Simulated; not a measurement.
# Single-point calculation, with input and output: In$_{2}$O$_{3}$

- system: In$_{2}$O$_{3}$ (R-3c, 10 atoms in the cell)
- method: DFT PBE, scalar-relativistic, plane waves, PAW, no spin polarisation

The structure derives from an entry of the Crystallography Open Database. Figures and captions count atoms from 1; the log counts them from 0 in places.

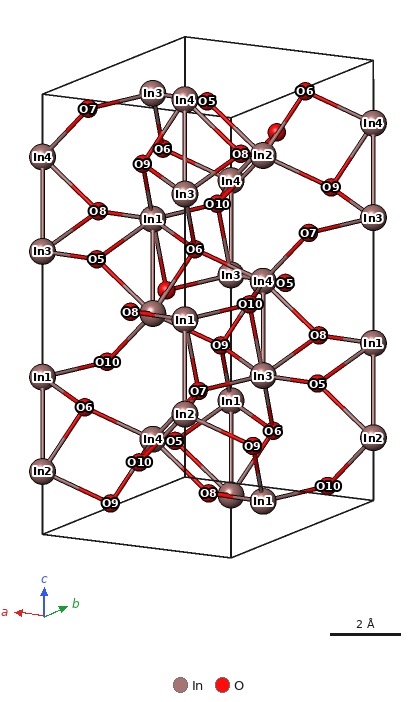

**Figure 1.** The input geometry (ball-and-stick view of the cell 3 times as large as that of the calculation, set on its symmetry axes, seen at an oblique angle; atoms are numbered from 1 in the order of the input).

The input:
```yaml
crystal:
  lattice:
    - [2.834, 1.6362106629, 4.6725]
    - [-2.834, 1.6362106629, 4.6725]
    - [0.0, -3.2724213258, 4.6725]
  atoms:
    - { symbol: In, position: [0.357202137, 0.357202137, 0.357202137] }
    - { symbol: In, position: [0.142797863, 0.142797863, 0.142797863] }
    - { symbol: In, position: [0.642797863, 0.642797863, 0.642797863] }
    - { symbol: In, position: [0.857202137, 0.857202137, 0.857202137] }
    - { symbol: O, position: [0.5465056545, 0.9534943455, 0.25] }
    - { symbol: O, position: [0.25, 0.5465056545, 0.9534943455] }
    - { symbol: O, position: [0.9534943455, 0.25, 0.5465056545] }
    - { symbol: O, position: [0.4534943455, 0.0465056545, 0.75] }
    - { symbol: O, position: [0.75, 0.4534943455, 0.0465056545] }
    - { symbol: O, position: [0.0465056545, 0.75, 0.4534943455] }
basis:
  ecutwfc: 520.0
kpoints:
  mp_grid: { grid: [6, 6, 6] }
hamiltonian:
  xc: pbe
scf:
  occupations: { method: gaussian, width: 0.05 }
output:
  forces: true
  stress: true
  eigenvalues: true
  write_density: true
  write_potential: true
  elf: true
  volumetric_format: npy
```

Launch command:
```bash
dft run input.yaml --threads 2 --pin off --max-ram 4096MiB --backend cpu --events-out ev --progress --plain --runs-dir out
```

Output:
```
Engine: dft, x86_64-unknown-linux-gnu
Pseudopotentials: kind: paw
Pseudopotential: In, paw, valence charge 13, recommended cutoff 420 eV (normal), In.paw
Pseudopotential: O, paw, valence charge 6, recommended cutoff 420 eV (normal), O.paw
Functional definition: PBE
  parameter kappa = 0.804
  parameter beta = 0.06672455060314922
  exchange = pbe_x(kappa = kappa, mu = beta*pi^2/3)
  correlation = pbe_c(beta = beta)
Crystal: 10 atoms, lattice volume = 129.999 Å³
Basis set: ecut = 520 eV, 3491 PW (Γ), exchange–correlation on 90×90×90 points (8 copies of the dense FFT grid, shifted against one another)
Bands: 54, of which v1, the nominal top of the filled ones, is band 44 counted from 1 (43 counted from 0)
Symmetry: 12 space group operations
Space group: R-3c (ITA 167), of the structure as read, at distance tolerance 5.1e-5 Å
k-points: 32 of 216
Non-local potential: In, projectors of the file, l = 0: 2, l = 1: 2, l = 2: 2, l = 3: 2
Non-local potential: O, projectors of the file, l = 0: 2, l = 1: 2, l = 2: 1
PAW form: soft (Blöchl's): semilocal exchange-correlation on the pseudo side does not see the compensation charge
PAW one-centre angular grid: In, 590 points (default); XC on 64 Gauss nodes
PAW one-centre angular grid: O, 110 points (default); XC on 64 Gauss nodes
Initial density: superposition of atomic densities (neutral atoms: chi_scale 0, normalization atom), corrected by the library's trained network
Initial wavefunctions: pseudopotential atomic-orbital guess
Functional: x = pbe(κ = 0.804, μ = 0.2195149727645171), c = pbe(β = 0.06672455060314922)
SCF iter   1: F=—  HF=-25796.290145 eV  |F-HF|=—  |Δ(HF+E_count)|=         —  Δρ=1.32e-3  dr2=6.64e-4  ethr=1.77e-3  ⟨swp⟩=6.2  Hψ=7060  notcnv=0  defer=25
preconditioner: auto → Resta (q_TF=auto, 2.557 Å⁻¹)  ε∞=4.6  [insulator: Δε(μ)=0.936 eV  Ē_g=16.068 eV  σ=0.050 eV  W_gap=1.00  n_scr=26 (ndim 8)  ℏωp=30.6 eV  f_vac=0.013  D(μ)=0.00/eV (n_scr^D=0)  ε∞_Penn≈4.6]
SCF iter   2: F=—  HF=-25796.290879 eV  |F-HF|=—  |Δ(HF+E_count)|=   7.34e-4  Δρ=7.14e-4  dr2=1.47e-4  ethr=7.55e-7  ⟨swp⟩=2.3  Hψ=3407  notcnv=0  defer=79
SCF iter   3: F=—  HF=-25796.291232 eV  |F-HF|=—  |Δ(HF+E_count)|=   3.53e-4  Δρ=2.46e-4  dr2=6.40e-5  ethr=1.67e-7  ⟨swp⟩=2.0  Hψ=2955  notcnv=0  defer=79
SCF iter   4: F=—  HF=-25796.291316 eV  |F-HF|=—  |Δ(HF+E_count)|=   8.40e-5  Δρ=4.83e-5  dr2=3.12e-6  ethr=7.28e-8  ⟨swp⟩=2.0  Hψ=2119  notcnv=0  defer=79
SCF iter   5: F=—  HF=-25796.291318 eV  |F-HF|=—  |Δ(HF+E_count)|=   1.87e-6  Δρ=2.36e-5  dr2=6.72e-7  ethr=3.54e-9  ⟨swp⟩=2.2  Hψ=2830  notcnv=0  defer=79
SCF iter   6: F=-25796.291318 eV  HF=-25796.291318 eV  |F-HF|=1.88e-8  |Δ(HF+E_count)|=   2.97e-8  Δρ=6.08e-6  dr2=4.91e-8  ethr=1.14e-10  ⟨swp⟩=12.5  Hψ=13040  notcnv=0
SCF 1 converged in 6 iterations: F = -25796.291318 eV  dr2 = 4.91e-8
  greatest PAW one-centre occupation: 0.990 electrons in one spin orbital (limit 2), on the In atom at site 2 (counted from 0), in its partial waves of l = 2
```

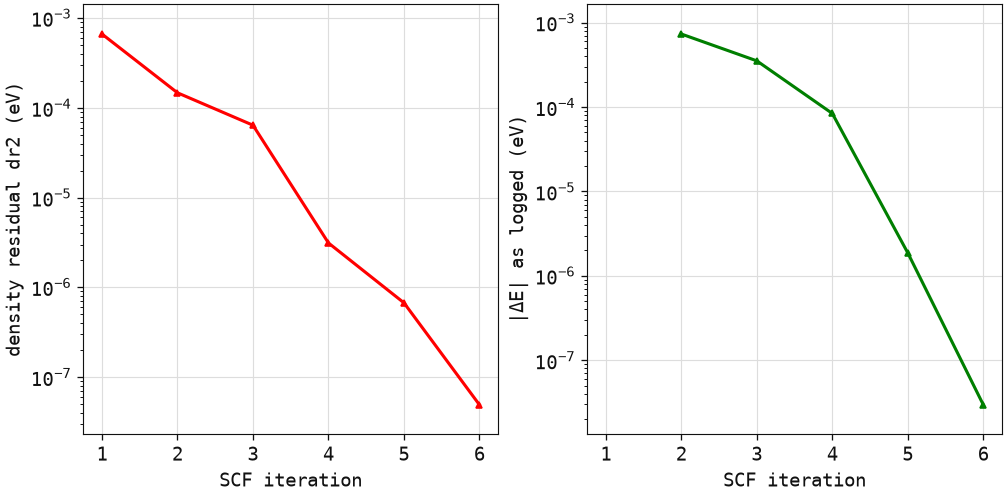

**Figure 2.** Convergence of the self-consistent field: density residual dr2 and size of the energy change against the SCF iteration. The residual falls at every step.

```
SCF converged after 6 iterations
Free energy (F): -25796.291318 eV
Harris-Foulkes:  -25796.291318 eV  (|F-HF|=1.88e-8)
Internal energy: -25796.291318 eV  (E = F + TS)
E sigma→0 (E₀):  -25796.291318 eV
Fermi energy:    9.080294 eV
--- Per-component energies (eV) ---
  E_band       = 3.731926
  E_kinetic    = 2028.815154
  E_local      = -5944.836784  (includes V_loc(G=0)·N_el)
  E_nonlocal   = 1773.735331
  E_hartree    = 2281.829644
  E_xc         = -1296.755595
  E_vxc        = -954.492130  (∫ρ·V_xc dr)
  E_paw        = -17591.680582  (= ΣΔE_a)
  E_vpaw       = -1463.146985  (= ΣTr[D̂ρ^β])
  E_aug_tail   = 0.004587  (compensation charges beyond the density's cutoff)
  E_ewald      = -7047.403074
  E_smearing   = -0.000000  (= −TS)
  E_closure    = 0.000000  (closes the sum)
  Σ components = -25796.291318   (vs F -25796.291318, Δ=0.00e0)
--- Forces (eV/Å), atoms counted from 1 ---
  atom   1  In     0.00000000    -0.00000000     0.58921857
  atom   2  In     0.00000000     0.00000000    -0.58921857
  atom   3  In    -0.00000000     0.00000000    -0.58921857
  atom   4  In    -0.00000000    -0.00000000     0.58921857
  atom   5  O      0.12537498    -0.00000000    -0.00000000
  atom   6  O     -0.06268749     0.10857792     0.00000000
  atom   7  O     -0.06268749    -0.10857792    -0.00000000
  atom   8  O     -0.12537498     0.00000000     0.00000000
  atom   9  O      0.06268749    -0.10857792    -0.00000000
  atom  10  O      0.06268749     0.10857792     0.00000000
  max |Σ_I F_I| component: 2.21e-16 eV/Å
--- Stress (GPa, compression-positive) ---
       -1.639620      -0.000000      -0.000000
       -0.000000      -1.639620      -0.000000
       -0.000000      -0.000000       9.141455
  P = ⅓ Tr σ = 1.9541 GPa (19.541 kbar)
--- Band table (eV; the first three rows and the last of 32) ---
  k-point 0: bands = ["-8.8760", "-8.0272", "-8.0272", "-7.8517", "-7.8517", "-7.6275", "-3.7876", "-3.7876", "-3.7748", "-3.6471", "-3.6471", "-3.5351", "-3.5021", "-3.5021", "-3.4998", "-3.4998", "-3.4345", "-3.4345", "-3.4239", "-3.3331", "-3.3331", "-3.2955", "-3.0455", "-3.0455", "-2.4056", "-2.4056", "3.1924", "3.2726", "4.6631", "4.6631", "5.3595", "5.7314", "5.9275", "5.9275", "6.1861", "7.7879", "7.7879", "8.2416", "8.2416", "8.2693", "8.3922", "8.3922", "8.4121", "8.4121", "9.5486", "13.8576", "14.5834", "15.1332", "17.2501", "17.5909", "17.9495", "17.9495", "18.2951", "18.2951"]
  k-point 1: bands = ["-8.8029", "-8.0198", "-8.0090", "-7.9043", "-7.8654", "-7.6742", "-3.7837", "-3.7793", "-3.7590", "-3.6642", "-3.6466", "-3.5362", "-3.5202", "-3.5129", "-3.5033", "-3.4898", "-3.4454", "-3.4232", "-3.3508", "-3.3328", "-3.3082", "-3.3053", "-3.0715", "-3.0289", "-2.5050", "-2.4401", "3.2065", "3.3874", "4.3704", "4.9794", "5.1315", "5.8306", "6.1561", "6.3543", "6.5519", "6.9948", "7.6007", "7.8042", "8.1328", "8.2440", "8.2700", "8.3001", "8.4309", "8.5824", "10.4495", "14.1322", "14.4498", "14.9043", "16.5692", "17.0889", "17.8524", "18.0811", "18.7724", "19.0174"]
  k-point 2: bands = ["-8.6037", "-8.0767", "-7.9918", "-7.9568", "-7.9017", "-7.7731", "-3.7881", "-3.7866", "-3.6967", "-3.6757", "-3.6277", "-3.5691", "-3.5566", "-3.5279", "-3.4779", "-3.4754", "-3.4370", "-3.3957", "-3.3795", "-3.3240", "-3.3196", "-3.1955", "-3.0507", "-2.9827", "-2.7084", "-2.5631", "3.3990", "3.6745", "3.9396", "4.9717", "5.5532", "5.9421", "6.1232", "6.6296", "6.8577", "7.0412", "7.3038", "7.3778", "7.8485", "7.9437", "8.1251", "8.1464", "8.4821", "8.6009", "11.8565", "14.2048", "14.2410", "14.4095", "16.1258", "16.7274", "17.6921", "18.1567", "18.5618", "18.8778"]
  k-point 31: bands = ["-8.2885", "-8.2885", "-7.9409", "-7.9409", "-7.9409", "-7.9409", "-3.7959", "-3.7959", "-3.6670", "-3.6670", "-3.6670", "-3.6670", "-3.5504", "-3.5504", "-3.5504", "-3.5504", "-3.3469", "-3.3469", "-3.3469", "-3.3469", "-3.2332", "-3.2332", "-2.8096", "-2.8096", "-2.8096", "-2.8096", "3.5475", "3.5475", "5.1884", "5.1884", "5.7647", "5.7647", "5.7647", "5.7647", "6.7137", "6.7137", "7.5313", "7.5313", "7.5313", "7.5313", "8.2812", "8.2812", "8.2812", "8.2812", "12.7471", "12.7471", "15.2517", "15.2517", "16.6748", "16.6748", "18.1739", "18.1739", "18.1739", "18.1739"]
```

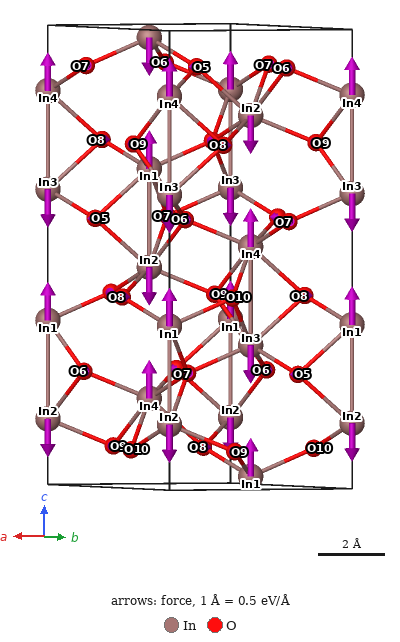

**Figure 3.** Forces on the atoms as pink arrows (ball-and-stick view of the cell 3 times as large as that of the calculation, set on its symmetry axes, seen at an oblique angle; atoms are numbered from 1 in the order of the input). The largest act on all 4 In atoms (0.59 eV/Å). The geometry is not a stationary point of this energy.

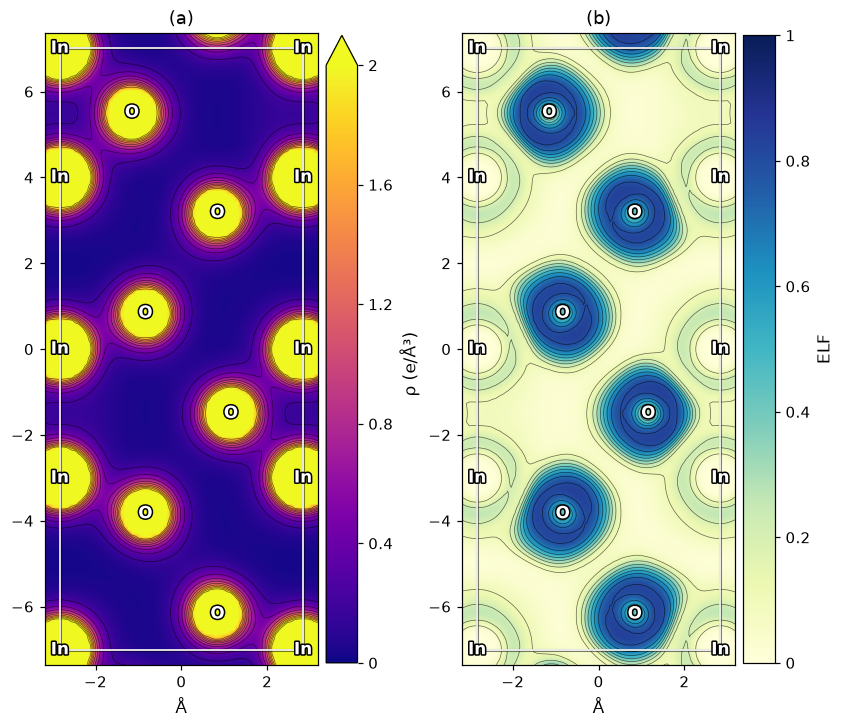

**Figure 4.** (a) valence charge density (pseudo); (b) ELF on the (010) plane of the conventional cell. The section cuts through In and O sites. In–O (2.17 Å): ρ is about 0.51 e/Å³ halfway; the ELF is about 0.15 at the midpoint. In–In (3.01 Å): ρ is about 0.15 e/Å³ halfway; the ELF is about 0.10 at the midpoint. In–O (2.25 Å): ρ at the midpoint is about 0.42 e/Å³; the ELF is about 0.15 at the midpoint. Away from the nuclei the density in this plane falls to 0.02 e/Å³ at its lowest. Core electrons are frozen (PAW), so the fields are smoothed inside the atomic spheres.

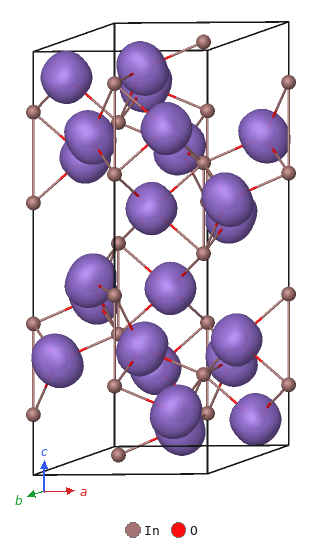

**Figure 5.** Isosurface of the electron localisation function at 0.7 (purple), seen at an oblique angle. Only the valence region is drawn (cores and ρ < 0.01 e/Å³ removed). Sticks mark near contacts. The outline is the cell set on symmetry axes. Values along the shortest contacts: In–O (2.17 Å): the ELF is about 0.15 at the midpoint. In–In (3.01 Å): the ELF is about 0.10 at the midpoint.

Key numbers:

```csv
quantity,value
outcome,converged
space group (tolerance 0.01 Å),R-3c (167)
electrons treated,88
free energy,−25796.2913 eV
Fermi energy,9.080 eV
gap on the k-point mesh,0.94 eV
pressure,1.95 GPa
largest force (length of the vector),0.589 eV/Å
hardware,"2 threads of Intel Xeon @ 2.90GHz (Ice Lake), 32 GiB of memory available, shared host"
wall time,11 s (CPU time 20 s)
peak memory,0.64 GiB
```
